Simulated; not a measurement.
## Single-point calculation of MoTe₂

System: MoTe₂ (P6₃/mmc, 12 atoms in the cell).
Method: DFT PBE+D3(BJ), scalar-relativistic, plane waves, PAW, no spin polarisation.

The structure derives from an entry of the Crystallography Open Database. It belongs to a series of runs on one base structure; here: the relaxed cell repeated 2 times.

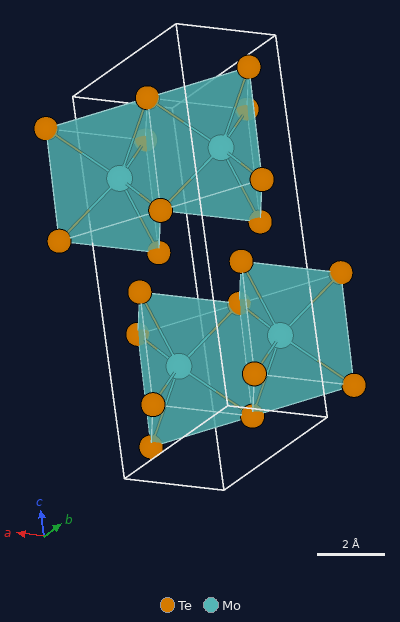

*The input geometry (polyhedral view of the cell of the calculation, seen at an oblique angle; polyhedra are completed across the faces of the cell). An atom can appear more than once, as a periodic image.*

**The input**
```yaml
crystal:
  lattice:
    - [-3.4964011427, 0.0, 0.0]
    - [0.0, 6.0559444228, 0.0]
    - [1.7482005713, -3.0279722114, -13.7008448036]
  atoms:
    - { symbol: Te, position: [0.6913299239, 0.0246632572, 0.3826598478] }
    - { symbol: Te, position: [0.1913299239, 0.5246632572, 0.3826598478] }
    - { symbol: Te, position: [0.4413299239, 0.1079965906, 0.8826598478] }
    - { symbol: Te, position: [0.9413299239, 0.6079965906, 0.8826598478] }
    - { symbol: Te, position: [0.5586700761, 0.8920034094, 0.1173401522] }
    - { symbol: Te, position: [0.0586700761, 0.3920034094, 0.1173401522] }
    - { symbol: Te, position: [0.3086700761, 0.9753367428, 0.6173401522] }
    - { symbol: Te, position: [0.8086700761, 0.4753367428, 0.6173401522] }
    - { symbol: Mo, position: [0.875, 0.2083333333, 0.75] }
    - { symbol: Mo, position: [0.375, 0.7083333333, 0.75] }
    - { symbol: Mo, position: [0.125, 0.7916666667, 0.25] }
    - { symbol: Mo, position: [0.625, 0.2916666667, 0.25] }
basis:
  ecutwfc: 420
kpoints:
  mp_grid: { grid: [8, 8, 8] }
hamiltonian:
  xc: pbe
  dispersion: d3bj
scf:
  occupations: { method: gaussian, width: 0.05 }
output:
  forces: true
  stress: true
  eigenvalues: true
  write_density: true
  write_potential: true
  elf: true
  volumetric_format: npy
```

Launch command:
```bash
dft run input.yaml --threads 2 --pin off --max-ram 5120MiB --backend cpu --events-out ev --progress --plain --runs-dir out
```

**Log**
```
Engine: dft, aarch64-unknown-linux-gnu
Pseudopotentials: kind: paw
Pseudopotential: Te, paw, valence charge 16, recommended cutoff 420 eV (normal), Te.paw
Pseudopotential: Mo, paw, valence charge 14, recommended cutoff 420 eV (normal), Mo.paw
Functional definition: PBE
  parameter kappa = 0.804
  parameter beta = 0.06672455060314922
  exchange = pbe_x(kappa = kappa, mu = beta*pi^2/3)
  correlation = pbe_c(beta = beta)
Crystal: 12 atoms, lattice volume = 290.102 Å³
Basis set: ecut = 420 eV, 5671 PW (Γ), exchange–correlation on 48×90×192 points (8 copies of the dense FFT grid, shifted against one another)
Bands: 111, of which v1, the nominal top of the filled ones, is band 92 counted from 1 (91 counted from 0)
Symmetry: 16 space group operations
Space group: P63/mmc (ITA 194), of the structure as read, at distance tolerance 6.6e-5 Å
k-points: 95 of 512
Non-local potential: Te, projectors of the file, l = 0: 2, l = 1: 2, l = 2: 2, l = 3: 2
Non-local potential: Mo, projectors of the file, l = 0: 3, l = 1: 2, l = 2: 2, l = 3: 1
PAW form: soft (Blöchl's): semilocal exchange-correlation on the pseudo side does not see the compensation charge
PAW one-centre angular grid: Te, 590 points (default); XC on 64 Gauss nodes
PAW one-centre angular grid: Mo, 590 points (default); XC on 64 Gauss nodes
Initial density: superposition of atomic densities (neutral atoms: chi_scale 0, normalization atom), corrected by the library's trained network
Initial wavefunctions: pseudopotential atomic-orbital guess
Functional: x = pbe(κ = 0.804, μ = 0.2195149727645171), c = pbe(β = 0.06672455060314922)
SCF iter   1: F=—  HF=-75673.253528 eV  |F-HF|=—  |Δ(HF+E_count)|=         —  Δρ=4.30e-3  dr2=2.30e-2  ethr=1.77e-3  ⟨swp⟩=6.2  Hψ=38686  notcnv=0  defer=58
preconditioner: auto → Resta (q_TF=auto, 2.529 Å⁻¹)  ε∞=7.3  [insulator: Δε(μ)=0.617 eV  Ē_g=7.347 eV  σ=0.050 eV  W_gap=1.00  n_scr=88 (ndim 8)  ℏωp=18.5 eV  f_vac=0.012  D(μ)=0.00/eV (n_scr^D=0)  ε∞_Penn≈7.3]
SCF iter   2: F=—  HF=-75673.268692 eV  |F-HF|=—  |Δ(HF+E_count)|=   1.52e-2  Δρ=2.54e-3  dr2=7.32e-3  ethr=1.25e-5  ⟨swp⟩=2.0  Hψ=15693  notcnv=0  defer=312
SCF iter   3: F=—  HF=-75673.274783 eV  |F-HF|=—  |Δ(HF+E_count)|=   6.09e-3  Δρ=1.26e-3  dr2=2.80e-3  ethr=3.98e-6  ⟨swp⟩=2.0  Hψ=12000  notcnv=0  defer=312
SCF iter   4: F=—  HF=-75673.276761 eV  |F-HF|=—  |Δ(HF+E_count)|=   1.98e-3  Δρ=1.09e-4  dr2=2.57e-5  ethr=1.52e-6  ⟨swp⟩=2.0  Hψ=12671  notcnv=0  defer=312
SCF iter   5: F=—  HF=-75673.276994 eV  |F-HF|=—  |Δ(HF+E_count)|=   2.33e-4  Δρ=4.20e-5  dr2=5.24e-6  ethr=1.40e-8  ⟨swp⟩=3.0  Hψ=17859  notcnv=0  defer=312
SCF iter   6: F=—  HF=-75673.277003 eV  |F-HF|=—  |Δ(HF+E_count)|=   8.95e-6  Δρ=1.05e-5  dr2=3.79e-7  ethr=2.85e-9  ⟨swp⟩=2.0  Hψ=12773  notcnv=0  defer=312
SCF iter   7: F=-75673.277003 eV  HF=-75673.277003 eV  |F-HF|=2.35e-8  |Δ(HF+E_count)|=   3.97e-7  Δρ=3.41e-6  dr2=4.63e-8  ethr=5.43e-11  ⟨swp⟩=15.2  Hψ=78002  notcnv=0
SCF 1 converged in 7 iterations: F = -75673.277003 eV  dr2 = 4.63e-8
  greatest PAW one-centre occupation: 0.998 electrons in one spin orbital (limit 2), on the Mo atom at site 11 (counted from 0), in its partial waves of l = 0
SCF converged after 7 iterations
Free energy (F): -75673.277003 eV
Harris-Foulkes:  -75673.277003 eV  (|F-HF|=2.35e-8)
Internal energy: -75673.277003 eV  (E = F + TS)
E sigma→0 (E₀):  -75673.277003 eV
Fermi energy:    13.398021 eV
--- Per-component energies (eV) ---
  E_band       = -2186.572469
  E_kinetic    = 3221.635816
  E_local      = -13879.281827  (includes V_loc(G=0)·N_el)
  E_nonlocal   = -1905.231749
  E_hartree    = 7876.742141
  E_xc         = -1733.441982
  E_vxc        = -1756.514994  (∫ρ·V_xc dr)
  E_paw        = -50107.867870  (= ΣΔE_a)
  E_vpaw       = -3620.674396  (= ΣTr[D̂ρ^β])
  E_aug_tail   = -0.001147  (compensation charges beyond the density's cutoff)
  E_ewald      = -19139.180800
  E_disp       = -6.649585  (pairwise vdW)
  E_smearing   = -0.000000  (= −TS)
  E_closure    = 0.000000  (closes the sum)
  Σ components = -75673.277003   (vs F -75673.277003, Δ=0.00e0)
--- Forces (eV/Å), atoms counted from 1 ---
  atom   1  Te     0.00000000    -0.00014215     0.00377893
  atom   2  Te     0.00000000    -0.00014215     0.00377893
  atom   3  Te     0.00000000     0.00014215     0.00377893
  atom   4  Te     0.00000000     0.00014215     0.00377893
  atom   5  Te    -0.00000000    -0.00014215    -0.00377893
  atom   6  Te    -0.00000000    -0.00014215    -0.00377893
  atom   7  Te    -0.00000000     0.00014215    -0.00377893
  atom   8  Te    -0.00000000     0.00014215    -0.00377893
  atom   9  Mo     0.00000000    -0.00035932    -0.00000000
  atom  10  Mo     0.00000000    -0.00035932    -0.00000000
  atom  11  Mo    -0.00000000     0.00035932     0.00000000
  atom  12  Mo     0.00000000     0.00035932     0.00000000
  max |Σ_I F_I| component: 3.02e-18 eV/Å
--- Stress (GPa, compression-positive) ---
       -0.001483      -0.000000      -0.000000
       -0.000000      -0.001065      -0.000000
       -0.000000      -0.000000      -0.050318
  P = ⅓ Tr σ = -0.0176 GPa (-0.176 kbar)
--- Band table (eV; the first three rows and the last of 95) ---
  k-point 0: bands = ["-47.7537", "-47.7537", "-47.7436", "-47.7436", "-23.6951", "-23.6951", "-23.6839", "-23.6839", "-23.6833", "-23.6833", "-23.6735", "-23.6735", "-23.6731", "-23.6731", "-23.6727", "-23.6727", "-23.6595", "-23.6595", "-23.6504", "-23.6504", "-23.6322", "-23.6322", "-23.6268", "-23.6268", "-23.6242", "-23.6242", "-23.6206", "-23.6206", "-23.6179", "-23.6179", "-23.6109", "-23.6109", "-23.6104", "-23.6104", "-23.6078", "-23.6078", "-23.6010", "-23.5991", "-23.5928", "-23.5912", "-23.5912", "-23.5908", "-23.5786", "-23.5786", "-21.9273", "-21.9273", "-21.9109", "-21.9109", "-21.8564", "-21.8564", "-21.7917", "-21.7917", "-21.7637", "-21.7637", "-21.7634", "-21.7634", "-0.1256", "0.3198", "0.6691", "1.3464", "2.1752", "2.1752", "2.4894", "2.4894", "6.9772", "7.2626", "7.2626", "8.0073", "8.0073", "8.5431", "9.5280", "9.5280", "9.7103", "10.5911", "10.5911", "11.0384", "11.0384", "11.2740", "11.2740", "11.2955", "11.2955", "11.9093", "12.0426", "12.0427", "12.0556", "12.0556", "12.0913", "12.0914", "12.6369", "12.6369", "12.9130", "13.0930", "14.3912", "14.3912", "14.7307", "14.7307", "15.9661", "15.9661", "16.1132", "16.1132", "16.1492", "16.1493", "16.1572", "16.1572", "16.5007", "16.5007", "16.5581", "16.5581", "17.2141", "17.2141", "18.7098"]
  k-point 1: bands = ["-47.7537", "-47.7537", "-47.7436", "-47.7436", "-23.6953", "-23.6949", "-23.6839", "-23.6839", "-23.6833", "-23.6833", "-23.6736", "-23.6734", "-23.6731", "-23.6731", "-23.6727", "-23.6727", "-23.6596", "-23.6594", "-23.6504", "-23.6504", "-23.6326", "-23.6319", "-23.6274", "-23.6262", "-23.6243", "-23.6241", "-23.6206", "-23.6205", "-23.6180", "-23.6180", "-23.6116", "-23.6103", "-23.6102", "-23.6102", "-23.6079", "-23.6079", "-23.6010", "-23.5992", "-23.5927", "-23.5912", "-23.5911", "-23.5908", "-23.5789", "-23.5784", "-21.9273", "-21.9273", "-21.9109", "-21.9109", "-21.8564", "-21.8564", "-21.7917", "-21.7917", "-21.7636", "-21.7636", "-21.7634", "-21.7634", "-0.1158", "0.2786", "0.7184", "1.3269", "2.1479", "2.2083", "2.4572", "2.5158", "7.0160", "7.1926", "7.3366", "7.9958", "8.0290", "8.4133", "9.3594", "9.6802", "9.8571", "10.5650", "10.6185", "11.0099", "11.0805", "11.2747", "11.2748", "11.2946", "11.2946", "11.8310", "12.0416", "12.0445", "12.0446", "12.0630", "12.0895", "12.0896", "12.5610", "12.7134", "12.9316", "13.0905", "14.3791", "14.4056", "14.6485", "14.8067", "15.9132", "15.9684", "15.9684", "16.1050", "16.1050", "16.2075", "16.2075", "16.3512", "16.4067", "16.4922", "16.4922", "16.7110", "17.0398", "17.4011", "18.5015"]
  k-point 2: bands = ["-47.7537", "-47.7537", "-47.7436", "-47.7436", "-23.6954", "-23.6948", "-23.6839", "-23.6838", "-23.6834", "-23.6834", "-23.6738", "-23.6732", "-23.6730", "-23.6730", "-23.6727", "-23.6727", "-23.6597", "-23.6594", "-23.6505", "-23.6504", "-23.6329", "-23.6315", "-23.6278", "-23.6257", "-23.6245", "-23.6240", "-23.6203", "-23.6203", "-23.6184", "-23.6184", "-23.6122", "-23.6099", "-23.6099", "-23.6098", "-23.6081", "-23.6081", "-23.6008", "-23.5994", "-23.5924", "-23.5912", "-23.5911", "-23.5910", "-23.5791", "-23.5782", "-21.9273", "-21.9273", "-21.9109", "-21.9109", "-21.8564", "-21.8563", "-21.7917", "-21.7917", "-21.7636", "-21.7636", "-21.7634", "-21.7634", "-0.0867", "0.1943", "0.8260", "1.2706", "2.1276", "2.2456", "2.4206", "2.5353", "7.1300", "7.1364", "7.4019", "7.9910", "8.0621", "8.1372", "9.1988", "9.7979", "10.1829", "10.5439", "10.6430", "10.9933", "11.1315", "11.2770", "11.2770", "11.2922", "11.2922", "11.6187", "12.0217", "12.0499", "12.0500", "12.0658", "12.0843", "12.0844", "12.4971", "12.7792", "12.9724", "13.0827", "14.3704", "14.4202", "14.5738", "14.8664", "15.7594", "15.9753", "15.9753", "16.0643", "16.0643", "16.2653", "16.2653", "16.2781", "16.4676", "16.4676", "16.6201", "16.8432", "16.9087", "17.5216", "18.3208"]
  k-point 94: bands = ["-47.7436", "-47.7436", "-47.7436", "-47.7436", "-23.6954", "-23.6954", "-23.6948", "-23.6948", "-23.6738", "-23.6738", "-23.6732", "-23.6732", "-23.6597", "-23.6597", "-23.6594", "-23.6594", "-23.6505", "-23.6505", "-23.6504", "-23.6504", "-23.6329", "-23.6329", "-23.6315", "-23.6315", "-23.6278", "-23.6278", "-23.6257", "-23.6257", "-23.6245", "-23.6245", "-23.6240", "-23.6240", "-23.6122", "-23.6122", "-23.6098", "-23.6098", "-23.5912", "-23.5912", "-23.5911", "-23.5911", "-23.5791", "-23.5791", "-23.5782", "-23.5782", "-21.9111", "-21.9111", "-21.9111", "-21.9111", "-21.8564", "-21.8564", "-21.8563", "-21.8563", "-21.7915", "-21.7915", "-21.7915", "-21.7915", "2.1276", "2.1276", "2.2456", "2.2456", "2.4206", "2.4206", "2.5353", "2.5353", "7.1365", "7.1365", "7.4019", "7.4019", "7.9909", "7.9909", "8.0621", "8.0621", "9.1988", "9.1988", "9.7980", "9.7980", "10.5439", "10.5439", "10.6430", "10.6430", "10.9932", "10.9932", "11.1315", "11.1315", "12.0217", "12.0217", "12.0658", "12.0658", "12.4971", "12.4971", "12.7792", "12.7792", "14.3704", "14.3704", "14.4202", "14.4202", "14.5736", "14.5736", "14.8662", "14.8662", "15.7593", "15.7593", "16.2782", "16.2782", "16.6200", "16.6200", "16.8433", "16.8433", "16.9087", "16.9087", "17.5215"]
```

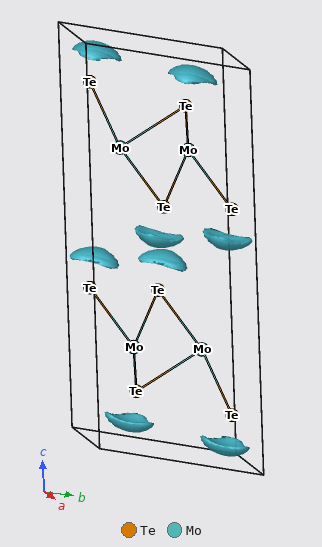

*Isosurface of the electron localisation function at 0.7 (cyan), seen slightly off an axis. Core shells and regions of very low density are left out. Sticks mark near contacts. The outline is the calculation cell.*

Along the contacts the grid gives the following. Te–Mo (2.72 Å): the ELF is about 0.55 at the midpoint. In a PAW calculation such maps are meaningful between the atoms, not at the nuclei.

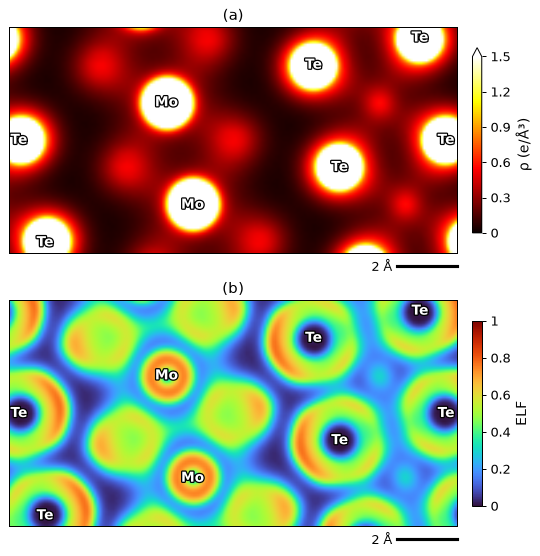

*(a) valence pseudo-density; (b) ELF on the (11̄0) plane of the calculation cell.*

The section cuts through Te and Mo sites. Away from the nuclei the density in this plane falls to 0.05 e/Å³ at its lowest. The strong features right at Mo lie inside the PAW spheres (semicore, d or f shells) and say nothing about bonding.

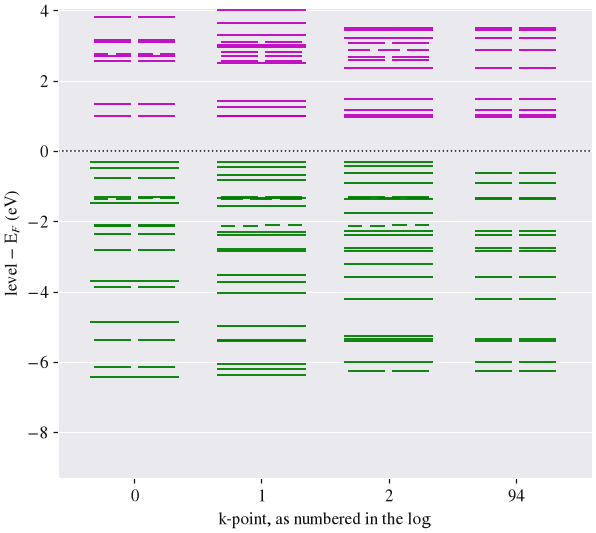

*Kohn–Sham levels near the Fermi level (dotted) at the few k-points that the log prints; levels within 0.02 eV of each other stand side by side.*

Among these points the highest filled and lowest empty levels are 1.28 eV apart; the gap on the full mesh, 0.61 eV, has an edge at a point that isn't printed.

**Summary**

```csv
quantity,value
outcome,converged
space group (tolerance 0.01 Å),P6₃/mmc (194)
electrons treated,184
free energy,−75673.2770 eV
Fermi energy,13.398 eV
gap on the k-point mesh,0.61 eV
pressure,−0.02 GPa
largest force (length of the vector),0.004 eV/Å
hardware,"2 threads of Arm Neoverse V2, 24 GiB of memory available, shared host"
wall time,84 s (CPU time 2.8 min)
peak memory,2 GiB
```
